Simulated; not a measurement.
# Vibrational modes of CaSiO₃

CaSiO₃ in the cubic space group Pm3̄m, with a = 3.529 Å. Drawn are three of the zone-centre modes. The arrows give direction and relative size of each atom's displacement. Modes computed with LDA by linear response.

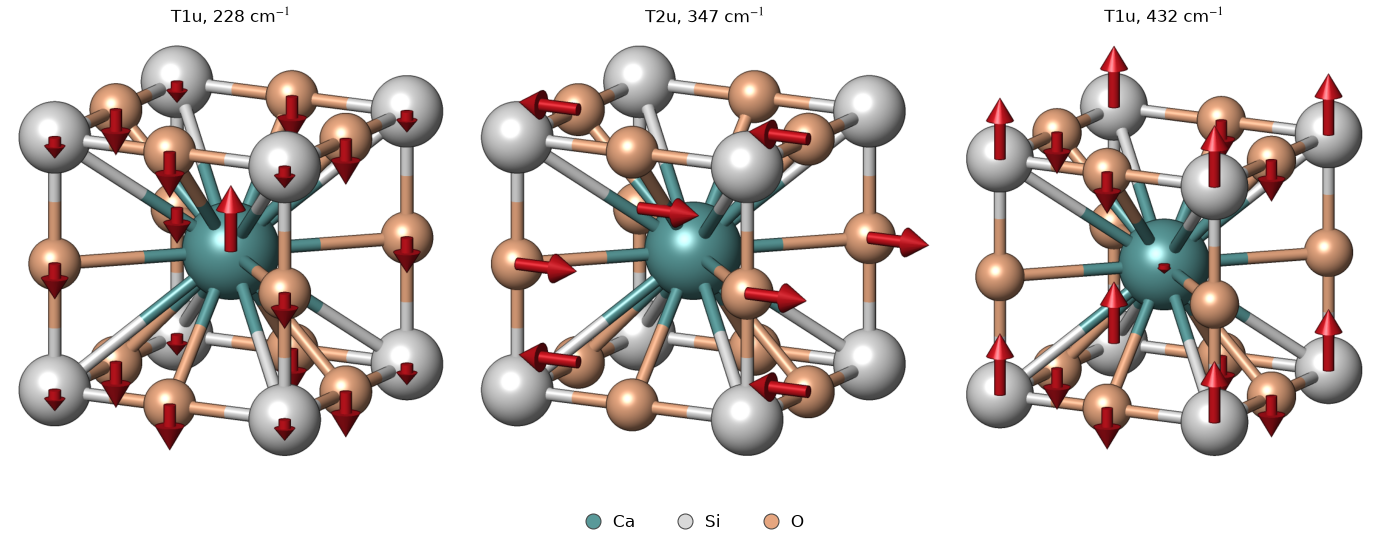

The T1u mode at 228 cm⁻¹ is threefold, so the motion can also point elsewhere; in it Ca has 63 % of the kinetic energy. It absorbs infrared light. The T2u mode at 347 cm⁻¹ is threefold, so the motion can also point elsewhere; in it the Ca atom and the Si atom stay at rest and the O atoms move. The T1u mode at 432 cm⁻¹ is threefold, so the motion can also point elsewhere; in it Si has 64 % of the kinetic energy. It absorbs infrared light. The electric field that a polar vibration sets up near the zone centre splits off a longitudinal mode at a higher frequency, which isn't drawn here.

The run says nothing on whether this crystal structure is the stable one.

Run time: 2.3 min on 4 threads of Arm Neoverse V1, shared host (DFPT phonons and Raman tensors, LDA, CaSiO3, 5 atoms, k-mesh 6×6×6, cutoff 1142.9 eV).
